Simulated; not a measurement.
# SrCa (P-6m2): check of PAW against all-electron LAPW in Python

How well does PAW follow the all-electron answer for SrCa (P-6m2)? The task is a check of PAW against all-electron LAPW, for SrCa (P-6m2).

All numbers are computed with an electronic-structure code through its Python package. The levels of theory stand in the script.

## Step 1: The structure

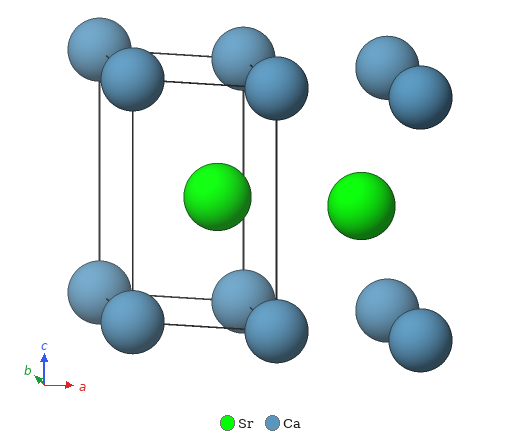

The structure that the script starts from, seen slightly off an axis (strontium green, calcium blue). 2×1×1 cells are drawn. Atoms on cell faces are repeated.

No structure file is read: the coordinates are typed or built in the script.

## Step 2: The script

paw_lapw_srca.py reads:

```python
'''PAW against all-electron LAPW for SrCa.'''

import dft
import numpy as np
import pandas as pd


def count_gap(report):
    # lowest empty less highest filled band, counting bands; zero where they overlap
    return max(report.get('gap_by_band_count_ev') or 0.0, 0.0)

cell = (
    dft.Lattice.from_parameters(4.128338, 4.128338, 6.788745, alpha=90, beta=90, gamma=120)
    .space_group(187)
    .atom('Sr', (2 / 3, 1 / 3, 0.5))
    .atom('Ca', (0.0, 0.0, 0.0))
)

model = (
    cell.calculation()
    .functional('lda')
    .occupations('Methfessel-Paxton', width=150 * dft.meV)  # smearing steadies the SCF of a metal
    .kpoints(8, 8, 5)  # the mesh must be finer for metals
    .stress()  # positive in compression
    .forces()  # eV per angstrom
    .band_table()  # levels at the mesh points
)
variants = {
    'PAW': model.pseudopotentials('paw'),
    'LAPW': model.pseudopotentials('all_electron', lapw=True),
}
# totals differ by the cores that each treatment holds, so compare what does not depend on them
rows = []
for label, variant in variants.items():
    data = variant.run(threads=1, backend='cpu').report
    levels = np.array(data['eigenvalues_ev'][0]) - data['fermi_energy_ev']
    print(label, 'levels at the first k-point near E_F:', np.round(levels[np.abs(levels) < 5], 3))
    rows.append((label, data['n_electrons'], np.trace(data['stress_gpa']) / 3, count_gap(data)))
print(pd.DataFrame(rows, columns=['treatment', 'electrons in bands', 'P GPa', 'gap by band count eV']).round(4).to_string(index=False))
```

## Step 3: What the engine is handed

The engine receives this input (first run):

```yaml
crystal:
  lattice:
    a: 4.128338
    b: 4.128338
    c: 6.788745
    alpha: 90.0
    beta: 90.0
    gamma: 120.0
  space_group: 187
  atoms:
    - { symbol: Sr, position: [0.6666666666666666, 0.3333333333333333, 0.5] }
    - { symbol: Ca, position: [0.0, 0.0, 0.0] }
kpoints:
  mp_grid:
    grid: [8, 8, 5]
hamiltonian:
  xc: lda
  pseudopotentials:
    kind: paw
scf:
  occupations:
    method: methfessel_paxton
    width: 0.15
output:
  forces: true
  stress: true
  eigenvalues: true
```

## Step 4: Running it

Command:

```sh
> python paw_lapw_srca.py
```

The log of the run:

```text
DeckWarning: basis.ecutwfc = 420 eV, auto-derived from the records' recommended cutoffs: set by Sr (normal level)
PAW levels at the first k-point near E_F: [-3.821 -1.181 -0.071  1.984  1.984  2.008]
LAPW levels at the first k-point near E_F: [-3.821 -1.181 -0.07   1.985  1.985  2.009]
treatment  electrons in bands   P GPa  gap by band count eV
      PAW                20.0 -1.7866                   0.0
     LAPW                30.0 -1.7868                   0.0
```

(Warnings from the package without file and line.)

Wall time 14 s (1 thread of Arm Neoverse V1, shared host); peak memory 0.45 GiB.

## Step 5: What changed from run to run

The engine's inputs for the other runs:

Run 2, against run 1:

```diff
@@ -19 +19,2 @@
-    kind: paw
+    kind: all_electron
+    lapw: {}
```

## Step 6: The engine's runs

One row for each of the 2 runs:

```
run    potentials  energy (eV/atom)  pressure (GPa)  SCF cycles  CPU time (s)
  1           paw        -2608.3934           -1.79           7             4
  2  all_electron       -52444.7502           -1.79           9             9
```

Energies are free energies F = E - TS of the smeared occupations. Totals hang on method, basis and potentials, so only like runs compare.

## Step 7: Outcome

| quantity | value |
| --- | --- |
| runs compared | 2 |
| difference in pressure | 0.00 GPa |

PAW gives -1.787 GPa and LAPW -1.787 GPa, 0.000 GPa apart. They took 4.0 and 9.0 s of processor time. The computed bands are complete only to about 0.9 eV above the Fermi level. This cell is a computed structure, which may not be the phase found in nature. Pressure is positive in compression; the treatments may keep other shells as core, so totals and counts of electrons can differ.
